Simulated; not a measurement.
# SiCF (doublet): one geometry, many settings

What do other methods and options give for SiCF (doublet) at this geometry, and how long do they take?

Computed with an electronic-structure code, Gaussian basis. Level: the settings change from run to run.

28 further runs of the same task are left out: 8 for a known fault of the program, 11 that didn't finish, 9 set aside as unsound or not needed.

### Step 1. The geometry

The geometry is a PBE0/def2-TZVP stationary point (not a proven minimum).

3 atoms, charge 0, spin multiplicity 2.

Atoms are counted from 1 here; the program's logs count them from 0.

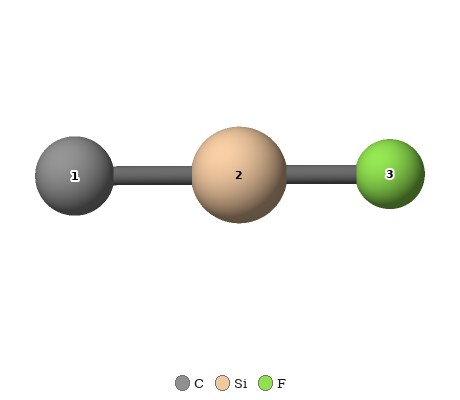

The structure; carbon grey, silicon light orange, fluorine green; atoms are numbered from 1 in the order of the file.

### Step 2. CCSD/cc-pVDZ

Input file in.yaml:

```yaml
crystal:
  periodic: [false, false, false]
  atoms:
    - {symbol: C, position_ang: [0.000000, 0.000000, 1.682800]}
    - {symbol: Si, position_ang: [0.000000, 0.000000, -0.047400]}
    - {symbol: F, position_ang: [0.000000, 0.000000, -1.635400]}
basis:
  gaussian: {orbitals: cc-pVDZ, point_charges: [{charge: -0.50, position_ang: [4.578, -0.491, 0.052]}]}
magnetization: {spin_polarized: true, initial_magnetization: 1}
hamiltonian: {xc: {name: PBE0}}
correlation: {method: ccsd, electrons: valence}
scf: {lower_state_search: off}
```

The run is started by

```sh
> dft run in.yaml --threads 1 --pin off --events-out ev --progress --plain --max-ram 2393MiB
```

Log:

```text
Functional definition: PBE0
  name "PBE0"
  cite "Adamo & Barone, J. Chem. Phys. 110, 6158 (1999) doi:10.1063/1.478522"
  cite "Perdew, Burke & Ernzerhof, Phys. Rev. Lett. 77, 3865 (1996) doi:10.1103/PhysRevLett.77.3865"
  parent pbe
  parameter a = 0.25
  parameter kappa = 0.804
  parameter beta = 0.06672455060314922
  exchange = (1 - a)*pbe_x(kappa = kappa, mu = beta*pi^2/3) + a*exact_x
  correlation = pbe_c(beta = beta)
these checks for a lower state are left out or cut short: stability, starts, cluster_reference, orbital_swaps, neighbouring_geometries, increment
447 factors; integrals over basis functions are off by at most 8.7e-4 eV
mean field evaluation 1: about -11612.7687 eV, gradient 3.2e1 eV
mean field evaluation 2: about -11612.8314 eV, gradient 3.2e1 eV
mean field evaluation 4: about -11616.1273 eV, gradient 2.2e1 eV
mean field evaluation 8: about -11618.7538 eV, gradient 7.5e-1 eV
mean field evaluation 16: about -11618.7584 eV, gradient 5.2e-3 eV
mean field evaluation 32: about -11618.7584 eV, gradient 8.8e-5 eV
mean field -11618.75840065 eV, -426.9814957465 hartree, gradient 6.9e-6 eV, S^2 0.755077; 0 other end points of the search recorded, 0 dependent functions left out
7 core orbitals not correlated: weight in the atoms' cores, before any rotation towards them, 1.000 or more for the frozen orbitals, at most 0.000 for the correlated occupied ones
reference -11592.65922928 eV, -426.0223688896 hartree; 8, 7 occupied and 31, 32 virtual orbitals, 447 factors
second order -11.52373368 eV of doubles, -0.35031767 eV of singles
cycle   1  -10.87821468 eV  change    9.8e-1 eV  update   1.5e-1
cycle   2  -11.42737631 eV  change   -5.5e-1 eV  update   6.8e-2
cycle   3  -11.54354895 eV  change   -1.2e-1 eV  update   2.0e-2
cycle   4  -11.56312441 eV  change   -2.0e-2 eV  update   9.0e-3
cycle   5  -11.56191562 eV  change    1.2e-3 eV  update   3.8e-3
cycle   6  -11.56224851 eV  change   -3.3e-4 eV  update   1.9e-3
cycle   7  -11.56176076 eV  change    4.9e-4 eV  update   8.7e-4
cycle   8  -11.56211615 eV  change   -3.6e-4 eV  update   4.5e-4
cycle   9  -11.56219561 eV  change   -7.9e-5 eV  update   2.2e-4
cycle  10  -11.56210573 eV  change    9.0e-5 eV  update   1.1e-4
cycle  11  -11.56211574 eV  change   -1.0e-5 eV  update   7.6e-5
cycle  12  -11.56210610 eV  change    9.6e-6 eV  update   5.4e-5
cycle  13  -11.56212851 eV  change   -2.2e-5 eV  update   3.4e-5
cycle  14  -11.56213693 eV  change   -8.4e-6 eV  update   1.9e-5
cycle  15  -11.56213354 eV  change    3.4e-6 eV  update   1.1e-5
Total energy: -11604.22136282 eV, -426.4472694600 hartree
Checks for a lower state left out: stability, starts, cluster_reference, orbital_swaps, neighbouring_geometries, increment
```

Run time: 2 s. Hardware: 1 thread of Arm Neoverse V2, shared host.

From the report: ⟨S²⟩ of the determinant 0.755 (pure doublet: 0.75); correlation -11.5621 eV; T1 0.009; largest double amplitude 0.12. The orbitals are Kohn-Sham ones, so correlation energy and T1 don't compare with those on Hartree-Fock orbitals.

### Step 3. MP2 on UHF/STO-3G

Input file in.yaml:

```yaml
crystal:
  periodic: [false, false, false]
  atoms:
    - {symbol: C, position_ang: [0.000000, 0.000000, 1.682800]}
    - {symbol: Si, position_ang: [0.000000, 0.000000, -0.047400]}
    - {symbol: F, position_ang: [0.000000, 0.000000, -1.635400]}
basis:
  gaussian: {orbitals: STO-3G}
magnetization: {spin_polarized: true, initial_magnetization: 1}
correlation: {method: mp2, electrons: outside_noble_gas}
output: {forces: true}
```

Launched as before.

Log:

```text
Functional definition: HF
  name "HF"
  cite "Fock, Z. Phys. 61, 126 (1930) doi:10.1007/BF01340294"
  parent pbe
  exchange = exact_x
  correlation = 0
229 factors; integrals over basis functions are off by at most 2.7e-5 eV
mean field evaluation 1: about -11446.2394 eV, gradient 1.7e1 eV
mean field evaluation 2: about -11446.2736 eV, gradient 1.7e1 eV
mean field evaluation 4: about -11448.5149 eV, gradient 3.2e0 eV
mean field evaluation 8: about -11448.6316 eV, gradient 6.0e-1 eV
mean field evaluation 16: about -11449.5936 eV, gradient 1.5e-5 eV
mean field evaluation 32: about -11449.5936 eV, gradient 1.9e-6 eV
mean field evaluation 64: about -11448.9188 eV, gradient 1.5e0 eV
mean field evaluation 96: about -11448.9650 eV, gradient 2.0e-2 eV
mean field evaluation 128: about -11448.6694 eV, gradient 2.0e-5 eV
mean field -11449.59355034 eV, -420.7648021619 hartree, gradient 1.8e-6 eV, S^2 1.606323; 14 other end points of the search recorded, 0 dependent functions left out
7 core orbitals not correlated: weight in the atoms' cores, before any rotation towards them, 0.999 or more for the frozen orbitals, at most 0.000 for the correlated occupied ones
reference -11449.59355034 eV, -420.7648021619 hartree; 8, 7 occupied and 4, 5 virtual orbitals, 229 factors
second order -2.13886697 eV of doubles, -0.00000000 eV of singles
the calculation of the forces begins
Total energy: -11451.73241731 eV, -420.8434040733 hartree
Atom 0 at     0.000000     0.000000     1.682800 Å, force    -0.000000    -0.000000     0.483581 eV/Å
Atom 1 at     0.000000     0.000000    -0.047400 Å, force    -0.000000     0.000000     0.987956 eV/Å
Atom 2 at     0.000000     0.000000    -1.635400 Å, force     0.000000    -0.000000    -1.471537 eV/Å
Dipole moment:    -0.000000    -0.000000    -0.512090 e Å
```

Run time: 0.36 s. Hardware: 1 thread of Arm Neoverse V2, shared host.

From the report: ⟨S²⟩ of the determinant 1.606 (pure doublet: 0.75). The determinant is far from a pure spin state, so its energy mixes those of several spin states (harmless only where they are near-degenerate, as at dissociation).

### Step 4. NEVPT4(SD)(13,7)/STO-3G

Input file in.yaml:

```yaml
crystal:
  periodic: [false, false, false]
  atoms:
    - {symbol: C, position_ang: [0.000000, 0.000000, 1.682800]}
    - {symbol: Si, position_ang: [0.000000, 0.000000, -0.047400]}
    - {symbol: F, position_ang: [0.000000, 0.000000, -1.635400]}
basis:
  gaussian: {orbitals: STO-3G, fitting: {mean_field: def2-universal-jkfit}}
magnetization: {spin_polarized: false, initial_magnetization: 1}
correlation: {method: fic_nevpt4_sd, electrons: outside_noble_gas, active_space: {window: {electrons: 13, orbitals: 7}}}
```

Launched as before.

Log:

```text
Functional definition: HF
  name "HF"
  cite "Fock, Z. Phys. 61, 126 (1930) doi:10.1007/BF01340294"
  parent pbe
  exchange = exact_x
  correlation = 0
280 factors; integrals over basis functions are off by at most 7.5e-3 eV
mean field evaluation 1: about -11446.3106 eV, gradient 2.3e1 eV
mean field evaluation 2: about -11446.3720 eV, gradient 2.3e1 eV
mean field evaluation 4: about -11448.5816 eV, gradient 1.2e0 eV
mean field evaluation 8: about -11448.6895 eV, gradient 1.9e-1 eV
mean field evaluation 16: about -11448.6898 eV, gradient 2.9e-3 eV
mean field -11448.68981794 eV, -420.7315906085 hartree, gradient 1.1e-6 eV, S^2 0.750000; 4 other end points of the search recorded, 0 dependent functions left out
reference -11448.68981794 eV, -420.7315906085 hartree; 15, 14 occupied and 4, 5 virtual orbitals, 280 factors
state -11448.68981794 eV, -420.7315906085 hartree
state -11448.68981794 eV, -420.7315906085 hartree; corrected -11453.03658649 eV, -420.8913314063 hartree
WARN: 6 active orbitals are nearly empty or full. The corrections depend on them more than the energy does, and are more stable in an active space without them
Total energy: -11453.03658649 eV, -420.8913314063 hartree
```

Wall time 0.72 s (1 thread of Arm Neoverse V2, shared host).

From the report: 2 determinants; active occupations 2.00, 2.00, 2.00, 2.00, 2.00, 2.00, 1.00. The report marks this result as in doubt.

### Step 5. BCCD/cc-pVDZ

Input file in.yaml:

```yaml
crystal:
  periodic: [false, false, false]
  atoms:
    - {symbol: C, position_ang: [0.000000, 0.000000, 1.682800]}
    - {symbol: Si, position_ang: [0.000000, 0.000000, -0.047400]}
    - {symbol: F, position_ang: [0.000000, 0.000000, -1.635400]}
basis:
  gaussian: {orbitals: cc-pVDZ, fitting: {mean_field: def2-universal-jkfit}}
magnetization: {spin_polarized: false, initial_magnetization: 1}
hamiltonian: {xc: {name: PBE}}
correlation: {method: bccd, electrons: valence}
```

Launched as before.

Log:

```text
Functional definition: PBE
  name "PBE"
  cite "Perdew, Burke & Ernzerhof, Phys. Rev. Lett. 77, 3865 (1996) doi:10.1103/PhysRevLett.77.3865"
  parent pbe
  parameter kappa = 0.804
  parameter beta = 0.06672455060314922
  exchange = pbe_x(kappa = kappa, mu = beta*pi^2/3)
  correlation = pbe_c(beta = beta)
280 factors; integrals over basis functions are off by at most 1.9e-1 eV
mean field evaluation 1: about -11607.9234 eV, gradient 5.6e1 eV
mean field evaluation 2: about -11607.9235 eV, gradient 5.6e1 eV
mean field evaluation 4: about -11597.0899 eV, gradient 8.4e1 eV
mean field evaluation 8: about -11617.1599 eV, gradient 1.7e1 eV
mean field evaluation 16: about -11618.2276 eV, gradient 2.6e0 eV
mean field evaluation 32: about -11618.2727 eV, gradient 4.0e-7 eV
mean field evaluation 64: about -11610.2206 eV, gradient 3.7e1 eV
mean field -11618.27274922 eV, -426.9636483858 hartree, gradient 1.4e-6 eV, S^2 0.750000; 5 other end points of the search recorded, 0 dependent functions left out
mean field evaluation 96: about -11593.2882 eV, gradient 1.5e0 eV
unrestricted determinant -11593.48017038 eV, -426.0525379183 hartree, S^2 1.7144
7 core orbitals not correlated: weight in the atoms' cores, before any rotation towards them, 1.000 or more for the frozen orbitals, at most 0.000 for the correlated occupied ones
reference -11592.02206506 eV, -425.9989535363 hartree; 8, 7 occupied and 31, 32 virtual orbitals, 280 factors
second order -11.94738714 eV of doubles, -0.71337024 eV of singles
cycle   1  -11.30425943 eV  change     1.3e0 eV  update   1.7e-1
cycle   2  -11.90621231 eV  change   -6.0e-1 eV  update   8.5e-2
cycle   3  -12.02647358 eV  change   -1.2e-1 eV  update   2.1e-2
cycle   4  -12.05500060 eV  change   -2.9e-2 eV  update   1.0e-2
cycle   5  -12.05897750 eV  change   -4.0e-3 eV  update   4.0e-3
cycle   6  -12.05726786 eV  change    1.7e-3 eV  update   2.1e-3
cycle   7  -12.05652666 eV  change    7.4e-4 eV  update   1.3e-3
cycle   8  -12.05650845 eV  change    1.8e-5 eV  update   8.8e-4
cycle   9  -12.05695773 eV  change   -4.5e-4 eV  update   5.6e-4
cycle  10  -12.05691715 eV  change    4.1e-5 eV  update   3.3e-4
cycle  11  -12.05675833 eV  change    1.6e-4 eV  update   2.1e-4
cycle  12  -12.05691936 eV  change   -1.6e-4 eV  update   1.3e-4
cycle  13  -12.05681962 eV  change    1.0e-4 eV  update   6.3e-5
cycle  14  -12.05685685 eV  change   -3.7e-5 eV  update   2.9e-5
cycle  15  -12.05686702 eV  change   -1.0e-5 eV  update   1.7e-5
cycle  16  -12.05687206 eV  change   -5.0e-6 eV  update   1.0e-5
WARN: the results are in doubt because among natural orbitals full CI differs from the method by -0.110 eV
Total energy: -11604.07893713 eV, -426.4420354122 hartree
In doubt: among natural orbitals full CI differs from the method by -0.110 eV
```

Run time: 3.2 s. Hardware: 1 thread of Arm Neoverse V2, shared host.

From the report: correlation -12.0569 eV; largest double amplitude 0.12. The program marks this result as in doubt; its last lines say why.

### Step 6. CCSD on ROHF/def2-SVP

Input file in.yaml:

```yaml
crystal:
  periodic: [false, false, false]
  atoms:
    - {symbol: C, position_ang: [0.000000, 0.000000, 1.682800]}
    - {symbol: Si, position_ang: [0.000000, 0.000000, -0.047400]}
    - {symbol: F, position_ang: [0.000000, 0.000000, -1.635400]}
basis:
  gaussian: {orbitals: def2-SVP}
magnetization: {spin_polarized: false, initial_magnetization: 1}
hamiltonian: {pseudopotentials: {relativity: none}}
correlation: {method: ccsd, electrons: all}
scf: {lower_state_search: full}
```

The command is unchanged.

Log:

```text
Functional definition: HF
  name "HF"
  cite "Fock, Z. Phys. 61, 126 (1930) doi:10.1007/BF01340294"
  parent pbe
  exchange = exact_x
  correlation = 0
438 factors; integrals over basis functions are off by at most 8.0e-4 eV
mean field evaluation 1: about -11585.6440 eV, gradient 2.5e1 eV
mean field evaluation 2: about -11585.6451 eV, gradient 2.5e1 eV
mean field evaluation 4: about -11587.0261 eV, gradient 3.6e0 eV
mean field evaluation 8: about -11587.0915 eV, gradient 3.6e-1 eV
mean field evaluation 16: about -11586.2480 eV, gradient 1.7e1 eV
mean field evaluation 32: about -11587.0948 eV, gradient 3.5e-1 eV
mean field evaluation 64: about -11548.9400 eV, gradient 8.0e1 eV
mean field evaluation 96: about -11473.8851 eV, gradient 1.9e2 eV
mean field evaluation 128: about -11587.0955 eV, gradient 3.1e-1 eV
mean field evaluation 160: about -11587.0915 eV, gradient 4.0e-1 eV
mean field evaluation 192: about -11585.4041 eV, gradient 2.1e-2 eV
mean field evaluation 224: about -11583.1194 eV, gradient 2.4e0 eV
mean field evaluation 256: about -11585.4038 eV, gradient 1.2e-1 eV
mean field evaluation 288: about -11585.0238 eV, gradient 8.6e-4 eV
mean field evaluation 320: about -11584.3593 eV, gradient 1.6e1 eV
mean field -11587.09691094 eV, -425.8179574606 hartree, gradient 2.3e-6 eV, S^2 0.750000; 10 other end points of the search recorded, 0 dependent functions left out
mean field evaluation 352: about -11587.7258 eV, gradient 2.0e-4 eV
mean field evaluation 384: about -11587.7145 eV, gradient 3.1e-1 eV
mean field evaluation 416: about -11587.1715 eV, gradient 2.7e-1 eV
mean field evaluation 448: about -11587.6235 eV, gradient 6.7e-2 eV
mean field evaluation 480: about -11587.2784 eV, gradient 1.7e0 eV
mean field evaluation 512: about -11586.5114 eV, gradient 1.2e0 eV
mean field evaluation 544: about -11587.4676 eV, gradient 2.8e-1 eV
mean field evaluation 576: about -11587.7258 eV, gradient 7.7e-5 eV
mean field evaluation 608: about -11586.2650 eV, gradient 1.6e-5 eV
mean field evaluation 640: about -11583.1272 eV, gradient 1.5e0 eV
determinant -11587.09691094 eV, -425.8179574606 hartree, with singles and doubles -11598.62641800 eV, -426.2416590301 hartree
determinant -11585.40408539 eV, -425.7557472693 hartree, with singles and doubles -11597.12223061 eV, -426.1863811633 hartree
determinant -11585.02380236 eV, -425.7417721256 hartree, with singles and doubles -11596.13264629 eV, -426.1500146102 hartree
unrestricted determinant -11587.72579942 eV, -425.8410686862 hartree, S^2 1.8216
reference -11587.09691094 eV, -425.8179574606 hartree; 15, 14 occupied and 31, 32 virtual orbitals, 438 factors
second order -11.09304882 eV of doubles, -0.03608718 eV of singles
cycle   1  -11.53025890 eV  change   -7.5e-4 eV  update   1.8e-3
cycle   2  -11.53026747 eV  change   -8.6e-6 eV  update   1.1e-3
cycle   3  -11.53054051 eV  change   -2.7e-4 eV  update   8.3e-4
cycle   4  -11.53069608 eV  change   -1.6e-4 eV  update   2.5e-4
cycle   5  -11.53114569 eV  change   -4.5e-4 eV  update   1.1e-4
cycle   6  -11.53119321 eV  change   -4.8e-5 eV  update   5.7e-5
cycle   7  -11.53114873 eV  change    4.4e-5 eV  update   2.9e-5
cycle   8  -11.53112044 eV  change    2.8e-5 eV  update   1.1e-5
WARN: the results are in doubt because among natural orbitals full CI differs from the method by -0.084 eV
Total energy: -11598.62803138 eV, -426.2417183208 hartree
In doubt: among natural orbitals full CI differs from the method by -0.084 eV
```

Run time: 8 s. Hardware: 1 thread of Arm Neoverse V2, shared host.

From the report: correlation -11.5311 eV; T1 0.020; largest double amplitude 0.13. Mind the lines of doubt at the end of the log.

[end of part 1 of 2]
